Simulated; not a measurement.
# Single-point calculation of FeSi₂

System: FeSi₂ (3 atoms in the cell).
Method: DFT PBEsol, scalar-relativistic, plane waves, PAW, spin-polarised.

The structure derives from an entry of the Crystallography Open Database. Figures and captions count atoms from 1; the log counts them from 0 in places.

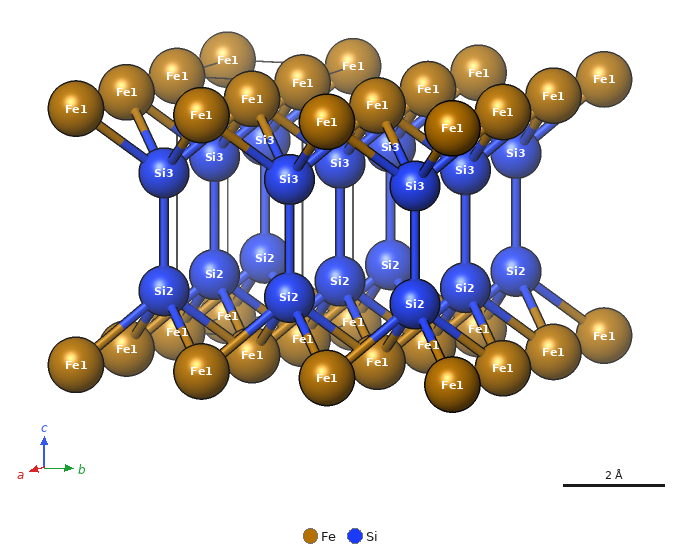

Fig. 1: The structure (ball-and-stick view of the cell of the calculation, repeated 3 × 3 × 1, seen slightly off an axis; atoms are numbered from 1 in the order of the input). An atom can appear more than once, as a periodic image. Near neighbours in the periodic cell (some may lie outside the picture): Fe has 8 Si at 2.35 Å; Si has 4 Fe at 2.35 Å and 1 Si at 2.36 Å.

### Key numbers

```json
{"quantity": "outcome", "value": "converged"}
{"quantity": "space group (tolerance 0.01 Å)", "value": "P4/mmm (123)"}
{"quantity": "electrons treated", "value": "24"}
{"quantity": "free energy", "value": "−5693.3634 eV"}
{"quantity": "Fermi energy", "value": "14.225 eV"}
{"quantity": "gap on the k-point mesh", "value": "none (metallic)"}
{"quantity": "net moment of the cell", "value": "−0.02 μB"}
{"quantity": "integrated absolute moment", "value": "0.03 μB"}
{"quantity": "pressure", "value": "−1.58 GPa"}
{"quantity": "largest force (length of the vector)", "value": "0.312 eV/Å"}
{"quantity": "hardware", "value": "1 thread of AMD EPYC (Zen 5), 32 GiB of memory available, shared host"}
{"quantity": "wall time", "value": "3.1 s"}
{"quantity": "peak memory", "value": "0.37 GiB"}
```

### Input
```yaml
crystal:
  lattice:
    - [2.684, 0.0, 0.0]
    - [0.0, 2.684, 0.0]
    - [0.0, 0.0, 5.128]
  atoms:
    - { symbol: Fe, position: [0.0, 0.0, 0.0], spin: 4.0 }
    - { symbol: Si, position: [0.5, 0.5, 0.27] }
    - { symbol: Si, position: [0.5, 0.5, 0.73] }
basis:
  ecutwfc: 420
kpoints:
  mp_grid: { grid: [6, 6, 4] }
hamiltonian:
  xc: pbesol
scf:
  occupations: { method: gaussian, width: 0.1 }
  lower_state_search: "off"
output:
  forces: true
  stress: true
  eigenvalues: true
  populations: true
magnetization:
  spin_polarized: true
```

Launch command:
```bash
dft run input.yaml --threads 1 --pin off --max-ram 2560MiB --backend cpu --events-out ev --progress --plain --runs-dir out
```

### What the program printed
```
Engine: dft, x86_64-unknown-linux-gnu
Pseudopotentials: kind: paw
Pseudopotential: Fe, paw, valence charge 16, recommended cutoff 420 eV (normal), Fe.paw
Pseudopotential: Si, paw, valence charge 4, recommended cutoff 420 eV (normal), Si.paw
Functional definition: PBEsol
  exchange = pbesol_x
  correlation = pbesol_c
Crystal: 3 atoms, lattice volume = 36.941 Å³
Basis set: ecut = 420 eV, 741 PW (Γ), exchange–correlation on 36×36×72 points (8 copies of the dense FFT grid, shifted against one another)
Bands: 18, of which v1, the nominal top of the filled ones, is band 12 counted from 1 (11 counted from 0)
Symmetry: 16 space group operations
Space group: P4/mmm (ITA 123), of the structure as read, at distance tolerance 3.3e-5 Å
Magnetic group: BNS 123.339 (UNI 999), of the structure as read, at distance tolerance 3.3e-5 Å
k-points: 30 of 144
Non-local potential: Fe, projectors of the file, l = 0: 3, l = 1: 2, l = 2: 3, l = 3: 1
Non-local potential: Si, projectors of the file, l = 0: 2, l = 1: 2, l = 2: 2
PAW form: soft (Blöchl's): semilocal exchange-correlation on the pseudo side does not see the compensation charge
PAW frozen core: Fe, regenerated for the run's functional, and the local potential with it (the file was generated under x = pbe(κ = 0.804, μ = 0.2195149727645171), c = pbe(β = 0.06672455060314922))
PAW frozen core: Si, regenerated for the run's functional, and the local potential with it (the file was generated under x = pbe(κ = 0.804, μ = 0.2195149727645171), c = pbe(β = 0.06672455060314922))
PAW one-centre angular grid: Fe, 590 points (default); XC on 64 Gauss nodes
PAW one-centre angular grid: Si, 110 points (default); XC on 64 Gauss nodes
Initial density: superposition of atomic densities (chi_scale 0.1, normalization cell)
Starting moments: Σ|m| = 4 μB on 1 of 3 sites
Initial wavefunctions: pseudopotential atomic-orbital guess
Functional: x = pbesol(κ = 0.804, μ = 0.12345679012345678), c = pbesol(β = 0.046)
SCF iter   1: F=—  HF=-5692.915151 eV  |F-HF|=—  |Δ(HF+E_count)|=         —  Δρ=1.68e-1 (↑1.05e-1 ↓1.68e-1)  dr2=7.04e0  dr2_m=6.09e0  M=1.347 μB ∫|m|=1.798 μB  β_m=0.30  ethr=3.10e-3  ⟨swp⟩=5.3  Hψ=5244  notcnv=0
preconditioner: auto → none  [insulator: Δε(μ)=0.111 eV  Ē_g=9.680 eV  σ=0.100 eV  W_gap=0.57  n_scr=8 (ndim 8)  ℏωp=24.4 eV  f_vac=0.000  D(μ)=1.27/eV (n_scr^D=8)  ε∞_Penn≈7.4]
SCF iter   2: F=—  HF=-5693.760046 eV  |F-HF|=—  |Δ(HF+E_count)|=   8.45e-1  Δρ=2.15e-1 (↑2.15e-1 ↓3.21e-2)  dr2=1.87e1  dr2_m=3.98e0  M=1.846 μB ∫|m|=2.425 μB  β_m=0.30  ethr=3.10e-3  ⟨swp⟩=3.3  Hψ=2710  notcnv=0  defer=87
SCF iter   3: F=—  HF=-5691.916623 eV  |F-HF|=—  |Δ(HF+E_count)|=    1.84e0  Δρ=1.27e-1 (↑1.18e-1 ↓1.27e-1)  dr2=4.06e-1  dr2_m=5.01e0  M=1.421 μB ∫|m|=2.160 μB  β_m=0.30  ethr=3.10e-3  ⟨swp⟩=2.9  Hψ=2658  notcnv=0  defer=84
Mixer restart at iter 3: flushing history
spin-set hold released at iteration 3 (the charge has settled, or the pull on large starting moments outlasts its swing): the magnetisation degrees of freedom join the quasi-Newton model from the next iteration; the mixer history was flushed
SCF iter   4: F=—  HF=-5692.369173 eV  |F-HF|=—  |Δ(HF+E_count)|=   4.53e-1  Δρ=1.11e-1 (↑1.11e-1 ↓7.14e-2)  dr2=5.89e-1  dr2_m=2.77e0  M=1.417 μB ∫|m|=2.081 μB  β_m=0.62  ethr=1.69e-3  ⟨swp⟩=2.5  Hψ=1911  notcnv=0  defer=79
SCF iter   5: F=—  HF=-5697.287687 eV  |F-HF|=—  |Δ(HF+E_count)|=    4.92e0  Δρ=2.51e-1 (↑7.20e-2 ↓2.51e-1)  dr2=4.21e1  dr2_m=2.91e0  M=0.556 μB ∫|m|=0.911 μB  β_m=0.24  ethr=1.69e-3  ⟨swp⟩=4.1  Hψ=3080  notcnv=0  defer=75  recentre
SCF iter   6: F=—  HF=-5692.918586 eV  |F-HF|=—  |Δ(HF+E_count)|=    4.37e0  Δρ=6.57e-2 (↑6.57e-2 ↓5.08e-2)  dr2=7.54e-2  dr2_m=1.13e0  M=0.899 μB ∫|m|=1.393 μB  β_m=0.37  ethr=1.69e-3  ⟨swp⟩=3.5  Hψ=2900  notcnv=0  defer=82
SCF iter   7: F=—  HF=-5693.353051 eV  |F-HF|=—  |Δ(HF+E_count)|=   4.34e-1  Δρ=2.68e-2 (↑2.68e-2 ↓1.01e-2)  dr2=1.67e-1  dr2_m=8.45e-2  M=0.167 μB ∫|m|=0.397 μB  β_m=0.69  ethr=3.14e-4  ⟨swp⟩=2.1  Hψ=2398  notcnv=0  defer=88
SCF iter   8: F=—  HF=-5693.350774 eV  |F-HF|=—  |Δ(HF+E_count)|=   2.28e-3  Δρ=3.05e-2 (↑3.05e-2 ↓1.50e-2)  dr2=3.74e-1  dr2_m=1.02e-1  M=-0.250 μB ∫|m|=0.318 μB  β_m=0.66  ethr=3.14e-4  ⟨swp⟩=2.5  Hψ=2169  notcnv=0  defer=87
SCF iter   9: F=—  HF=-5693.362522 eV  |F-HF|=—  |Δ(HF+E_count)|=   1.17e-2  Δρ=8.93e-3 (↑8.93e-3 ↓3.60e-3)  dr2=3.00e-2  dr2_m=7.77e-3  M=-0.076 μB ∫|m|=0.092 μB  β_m=0.76  ethr=3.14e-4  ⟨swp⟩=1.9  Hψ=1447  notcnv=0  defer=80
SCF iter  10: F=—  HF=-5693.363616 eV  |F-HF|=—  |Δ(HF+E_count)|=   1.09e-3  Δρ=1.19e-3 (↑8.64e-4 ↓1.19e-3)  dr2=1.27e-3  dr2_m=1.52e-4  M=-0.023 μB ∫|m|=0.024 μB  β_m=0.67  ethr=1.25e-4  ⟨swp⟩=1.8  Hψ=1330  notcnv=0  defer=76
SCF iter  11: F=—  HF=-5693.363371 eV  |F-HF|=—  |Δ(HF+E_count)|=   2.45e-4  Δρ=5.03e-4 (↑3.66e-4 ↓5.03e-4)  dr2=2.94e-5  dr2_m=4.05e-5  M=-0.014 μB ∫|m|=0.015 μB  β_m=0.83  ethr=5.29e-6  ⟨swp⟩=2.1  Hψ=1262  notcnv=0  defer=76
SCF iter  12: F=—  HF=-5693.363394 eV  |F-HF|=—  |Δ(HF+E_count)|=   2.35e-5  Δρ=1.48e-4 (↑1.48e-4 ↓1.32e-4)  dr2=1.55e-5  dr2_m=2.05e-6  M=-0.015 μB ∫|m|=0.018 μB  β_m=0.90  ethr=1.22e-7  ⟨swp⟩=2.0  Hψ=1472  notcnv=0  defer=76
SCF iter  13: F=—  HF=-5693.363395 eV  |F-HF|=—  |Δ(HF+E_count)|=   1.75e-7  Δρ=4.86e-5 (↑1.84e-5 ↓4.86e-5)  dr2=6.69e-7  dr2_m=1.50e-7  M=-0.015 μB ∫|m|=0.018 μB  β_m=0.81  ethr=6.48e-8  ⟨swp⟩=1.8  Hψ=1155  notcnv=0  defer=76
SCF iter  14: F=—  HF=-5693.363394 eV  |F-HF|=—  |Δ(HF+E_count)|=   1.09e-7  Δρ=1.58e-5 (↑1.58e-5 ↓1.27e-5)  dr2=1.46e-7  dr2_m=1.63e-8  M=-0.015 μB ∫|m|=0.018 μB  β_m=0.69  ethr=2.79e-9  ⟨swp⟩=2.1  Hψ=1575  notcnv=0  defer=76
iter 15 did not close the SCF: its close was put off for a magnetic moment that had not settled (scf_convergence_deferred on its scf_iter line)
SCF iter  15: F=-5693.363394 eV  HF=-5693.363394 eV  |F-HF|=2.96e-8  |Δ(HF+E_count)|=   4.02e-8  Δρ=8.32e-6 (↑8.32e-6 ↓2.27e-6)  dr2=3.40e-8  dr2_m=5.54e-9  M=-0.015 μB ∫|m|=0.018 μB  β_m=0.74  ethr=4.17e-10  ⟨swp⟩=9.4  Hψ=4913  notcnv=0
iter 16 did not close the SCF: its close was put off for a magnetic moment that had not settled (scf_convergence_deferred on its scf_iter line)
SCF iter  16: F=-5693.363394 eV  HF=-5693.363394 eV  |F-HF|=6.19e-10  |Δ(HF+E_count)|=   3.06e-9  Δρ=4.17e-6 (↑2.82e-6 ↓4.17e-6)  dr2=8.94e-10  dr2_m=4.05e-9  M=-0.015 μB ∫|m|=0.018 μB  β_m=0.87  ethr=1.42e-10  ⟨swp⟩=2.0  Hψ=3019  notcnv=0
iter 17 did not close the SCF: its close was put off for a magnetic moment that had not settled (scf_convergence_deferred on its scf_iter line)
SCF iter  17: F=-5693.363394 eV  HF=-5693.363394 eV  |F-HF|=3.89e-10  |Δ(HF+E_count)|=   4.73e-9  Δρ=4.28e-6 (↑4.28e-6 ↓2.88e-6)  dr2=9.41e-10  dr2_m=4.26e-9  M=-0.015 μB ∫|m|=0.019 μB  β_m=0.87  ethr=3.72e-12  ⟨swp⟩=1.1  Hψ=3079  notcnv=0
iter 18 did not close the SCF: its close was put off for a magnetic moment that had not settled (scf_convergence_deferred on its scf_iter line)
SCF iter  18: F=-5693.363394 eV  HF=-5693.363394 eV  |F-HF|=1.34e-9  |Δ(HF+E_count)|=   2.28e-8  Δρ=3.61e-6 (↑3.58e-6 ↓3.61e-6)  dr2=3.12e-11  dr2_m=4.37e-9  M=-0.016 μB ∫|m|=0.019 μB  β_m=0.93  ethr=3.72e-12  ⟨swp⟩=1.1  Hψ=3424  notcnv=0
iter 19 did not close the SCF: its close was put off for a magnetic moment that had not settled (scf_convergence_deferred on its scf_iter line)
SCF iter  19: F=-5693.363394 eV  HF=-5693.363394 eV  |F-HF|=1.10e-9  |Δ(HF+E_count)|=   3.03e-8  Δρ=3.93e-6 (↑3.93e-6 ↓3.42e-6)  dr2=1.63e-10  dr2_m=4.54e-9  M=-0.017 μB ∫|m|=0.020 μB  β_m=0.93  ethr=1.00e-12  ⟨swp⟩=1.5  Hψ=3976  notcnv=0
iter 20 did not close the SCF: its close was put off for a magnetic moment that had not settled (scf_convergence_deferred on its scf_iter line)
SCF iter  20: F=-5693.363394 eV  HF=-5693.363394 eV  |F-HF|=1.20e-9  |Δ(HF+E_count)|=   6.29e-8  Δρ=3.91e-6 (↑3.61e-6 ↓3.91e-6)  dr2=1.16e-10  dr2_m=4.79e-9  M=-0.015 μB ∫|m|=0.018 μB  β_m=0.09  ethr=1.00e-12  ⟨swp⟩=1.2  Hψ=4123  notcnv=0
iter 21 did not close the SCF: its close was put off for a magnetic moment that had not settled (scf_convergence_deferred on its scf_iter line)
SCF iter  21: F=-5693.363394 eV  HF=-5693.363394 eV  |F-HF|=1.74e-9  |Δ(HF+E_count)|=   5.26e-8  Δρ=3.30e-6 (↑2.69e-6 ↓3.30e-6)  dr2=2.13e-10  dr2_m=2.82e-9  M=-0.016 μB ∫|m|=0.020 μB  β_m=0.90  ethr=1.00e-12  ⟨swp⟩=1.1  Hψ=4005  notcnv=0
iter 22 did not close the SCF: its close was put off for a magnetic moment that had not settled (scf_convergence_deferred on its scf_iter line)
SCF iter  22: F=-5693.363395 eV  HF=-5693.363395 eV  |F-HF|=5.00e-11  |Δ(HF+E_count)|=   1.51e-7  Δρ=3.11e-6 (↑1.90e-6 ↓3.11e-6)  dr2=6.36e-10  dr2_m=2.10e-9  M=-0.020 μB ∫|m|=0.024 μB  β_m=0.26  ethr=1.00e-12  ⟨swp⟩=2.0  Hψ=5005  notcnv=0
iter 23 did not close the SCF: its close was put off for a magnetic moment that had not settled (scf_convergence_deferred on its scf_iter line)
SCF iter  23: F=-5693.363395 eV  HF=-5693.363395 eV  |F-HF|=3.45e-10  |Δ(HF+E_count)|=   6.98e-8  Δρ=1.32e-6 (↑1.16e-6 ↓1.32e-6)  dr2=2.39e-10  dr2_m=3.32e-10  M=-0.023 μB ∫|m|=0.028 μB  β_m=0.79  ethr=1.00e-12  ⟨swp⟩=1.9  Hψ=4797  notcnv=0
iter 24 did not close the SCF: its close was put off for a magnetic moment that had not settled (scf_convergence_deferred on its scf_iter line)
SCF iter  24: F=-5693.363395 eV  HF=-5693.363395 eV  |F-HF|=6.28e-11  |Δ(HF+E_count)|=   8.57e-9  Δρ=2.31e-6 (↑1.65e-6 ↓2.31e-6)  dr2=3.63e-10  dr2_m=1.19e-9  M=-0.026 μB ∫|m|=0.032 μB  β_m=0.89  ethr=1.00e-12  ⟨swp⟩=2.0  Hψ=4883  notcnv=0  recentre
iter 25 did not close the SCF: its close was put off for a magnetic moment that had not settled (scf_convergence_deferred on its scf_iter line)
SCF iter  25: F=-5693.363395 eV  HF=-5693.363395 eV  |F-HF|=3.00e-11  |Δ(HF+E_count)|=   1.45e-8  Δρ=8.71e-7 (↑4.37e-7 ↓8.71e-7)  dr2=7.84e-11  dr2_m=1.31e-10  M=-0.024 μB ∫|m|=0.028 μB  β_m=0.77  ethr=1.00e-12  ⟨swp⟩=1.9  Hψ=4811  notcnv=0
SCF iter  26: F=-5693.363395 eV  HF=-5693.363395 eV  |F-HF|=3.64e-12  |Δ(HF+E_count)|=   3.64e-9  Δρ=3.24e-7 (↑3.24e-7 ↓2.21e-7)  dr2=1.97e-11  dr2_m=2.28e-11  M=-0.024 μB ∫|m|=0.029 μB  ethr=1.00e-12  ⟨swp⟩=1.1  Hψ=3966  notcnv=0
SCF 1 converged in 26 iterations: F = -5693.363395 eV  dr2 = 1.97e-11
  greatest PAW one-centre occupation: 1.001 electrons in one spin orbital (limit 2), on the Fe atom at site 0 (counted from 0), in its partial waves of l = 1
```

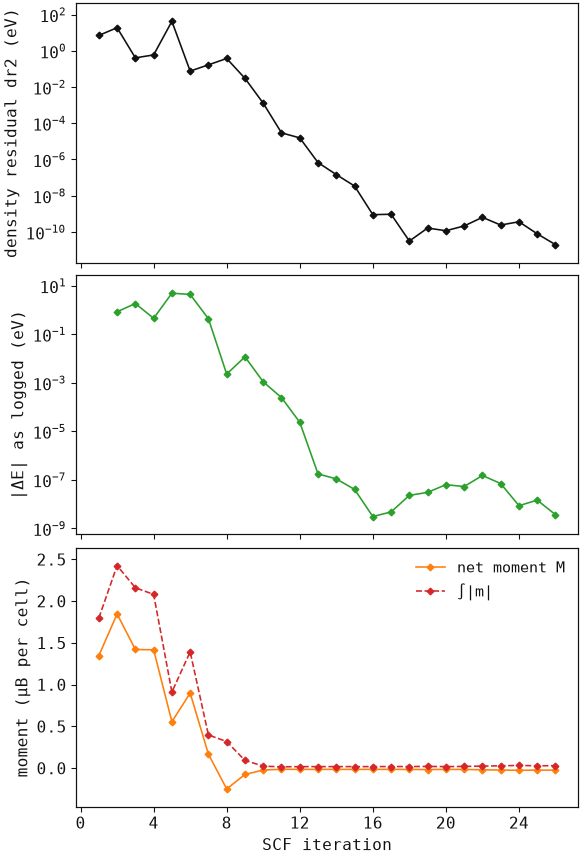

Fig. 2: Convergence of the self-consistent field: density residual dr2, size of the energy change and magnetic moment against the SCF iteration. The residual falls unevenly and jumps up by a factor of two or more 6 times on the way down. The net moment goes from 1.3 to 0.0 μB per cell, and ∫|m| falls to zero.

```
SCF converged after 26 iterations
Magnetization: -0.0243 μB (11.9879 up, 12.0121 down)
Absolute magnetization: 0.0292 μB (∫|ρ↑−ρ↓|, with the PAW one-centre terms)
Spin contamination: 0.0001 ħ² per cell (⟨S²⟩ above its minimum at these occupations)
Per-site moments (μB) at R_I (Å): [(-0.023381730160700442, 0.9690620106118083), (7.321996465426733e-5, 0.9690620106118083), (7.321996465431589e-5, 0.9690620106118083)]
Free energy (F): -5693.363395 eV
Harris-Foulkes:  -5693.363395 eV  (|F-HF|=3.64e-12)
Internal energy: -5693.354824 eV  (E = F + TS)
E sigma→0 (E₀):  -5693.359109 eV
Entropy (-TS):   -0.008570 eV (-2.857 meV/atom)
Fermi energy:    14.225413 eV
--- Per-component energies (eV) ---
  E_band       = -224.876340
  E_kinetic    = 448.170229
  E_local      = -3524.248155  (includes V_loc(G=0)·N_el)
  E_nonlocal   = 264.035491
  E_hartree    = 1570.070758
  E_xc         = -232.721540
  E_vxc        = -253.418761  (∫ρ·V_xc dr)
  E_paw        = -2330.800526  (= ΣΔE_a)
  E_vpaw       = -299.557456  (= ΣTr[D̂ρ^β])
  E_aug_tail   = 0.000800  (compensation charges beyond the density's cutoff)
  E_ewald      = -1888.104205
  E_core_change = 0.242323  (= ΣΔE_core)
  E_smearing   = -0.008570  (= −TS)
  E_closure    = 0.000000  (closes the sum)
  Σ components = -5693.363395   (vs F -5693.363395, Δ=0.00e0)
--- Forces (eV/Å), atoms counted from 1 ---
  atom   1  Fe    -0.00000000    -0.00000000     0.00000000
  atom   2  Si    -0.00000000     0.00000000     0.31239631
  atom   3  Si    -0.00000000     0.00000000    -0.31239631
  max |Σ_I F_I| component: 1.11e-16 eV/Å
--- Stress (GPa, compression-positive) ---
       -1.141670       0.000000       0.000000
        0.000000      -1.141670       0.000000
        0.000000       0.000000      -2.465851
  P = ⅓ Tr σ = -1.5831 GPa (-15.831 kbar)
--- Band table (eV; the first three rows and the last of 60) ---
  k-point 0 ↑: bands = ["-72.5617", "-38.8133", "-38.8133", "-38.6876", "0.2834", "5.0525", "6.2693", "10.6243", "12.5930", "12.7183", "12.7183", "13.5963", "18.8085", "18.8085", "20.6841", "21.4396", "22.2759", "22.3603"]
  k-point 1 ↑: bands = ["-72.5617", "-38.8133", "-38.8133", "-38.6876", "0.6279", "3.3510", "8.3042", "10.6333", "12.4230", "12.6961", "12.6961", "13.5965", "18.2705", "19.1900", "19.1900", "20.9360", "22.3034", "22.3034"]
  k-point 2 ↑: bands = ["-72.5617", "-38.8133", "-38.8133", "-38.6876", "1.4651", "1.8939", "10.0512", "10.6424", "11.9037", "12.6744", "12.6744", "13.5967", "16.7213", "19.8999", "19.8999", "20.6293", "21.0257", "21.0257"]
  k-point 29 ↓: bands = ["-72.5643", "-38.9651", "-38.9651", "-38.6786", "6.7382", "8.9460", "8.9460", "9.8045", "10.9112", "10.9112", "12.4186", "14.3759", "14.6757", "14.6757", "15.4319", "17.0806", "18.1229", "18.4928"]
--- Löwdin populations: 3 sites ---
  site symbol       q [e]    m [muB]
     0     Fe     15.8288    -0.0236
     1     Si      3.9151    -0.0006
     2     Si      3.9151    -0.0006
  spilling = 0.014209 (of n_electrons = 24.000000)
```

### File populations.tsv
```
# site	symbol	l	j	q_up	q_dn
# orbitals = lowdin
# n_electrons = 24.000000
# spilling = 0.014209
0	Fe	0_3S	-	0.981225	0.981229
0	Fe	0_4S	-	0.240091	0.240001
0	Fe	1_3P	-	2.995603	2.995607
0	Fe	2_3D	-	3.685708	3.709377
1	Si	0_3S	-	0.595803	0.595664
1	Si	1_3P	-	1.361415	1.362195
2	Si	0_3S	-	0.595803	0.595664
2	Si	1_3P	-	1.361415	1.362195
```

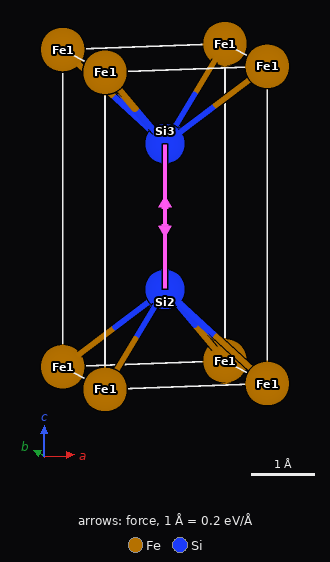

Fig. 3: Forces on the atoms as pink arrows (ball-and-stick view of the cell of the calculation, seen slightly off an axis; atoms are numbered from 1 in the order of the input). The largest act on Si2, Si3 (0.31 eV/Å). The geometry is not a stationary point of this energy.
